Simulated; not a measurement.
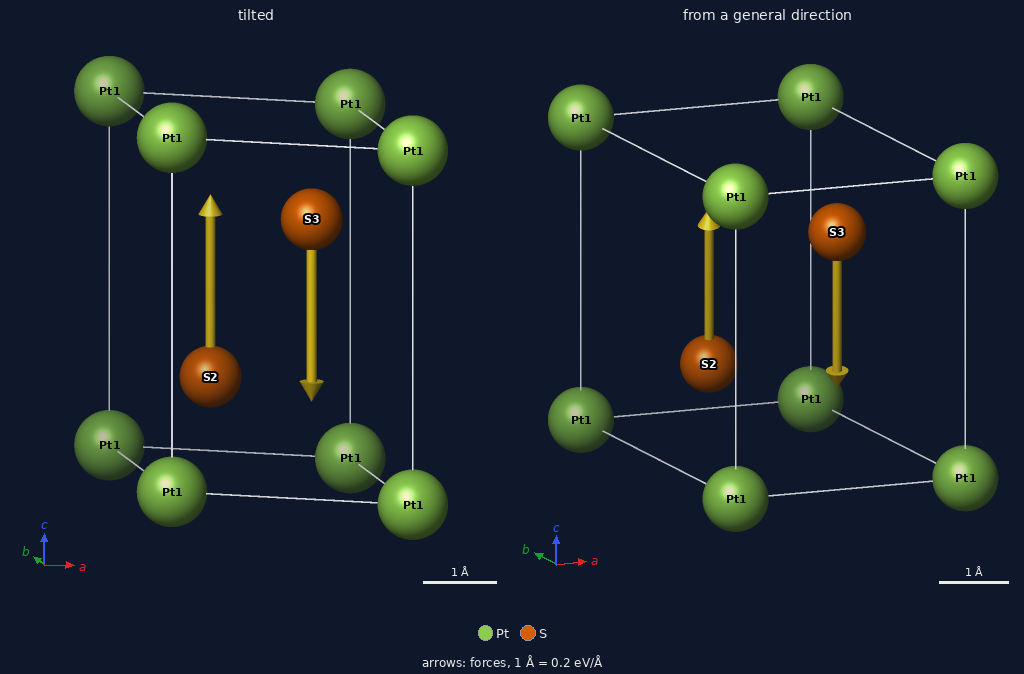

This spheres-only model is shown slightly off an axis and from a general direction. The simulation cell is outlined; an atom on or near a face, edge or corner is repeated at each equivalent position. The arrows are the computed forces on the atoms.

System: PtS2. The numbers come from an electronic-structure code, DFT PBEsol, scalar-relativistic, plane waves, PAW, using a cutoff energy of 420 eV, the zone sampled with 12×12×8 points, Gaussian smearing of 0.05 eV, no spin polarisation.

Q: Could this be the end point of a relaxation?

A: No. The atoms still feel forces of up to about 0.43 eV/Å, far above a usual threshold of 0.01 to 0.03 eV/Å.

Q: Which atom carries the strongest force?

A: S2 and S3, about 0.43 eV/Å.

Its origin is a structure as deposited in the Crystallography Open Database. The cell was then strained or its atoms displaced on purpose. An electronic-structure calculation with the program was run on it.

Time and hardware: the PBEsol single point behind this (3 atoms in its input) took 10 s of wall time on one thread (processor not recorded). The program was a development build.
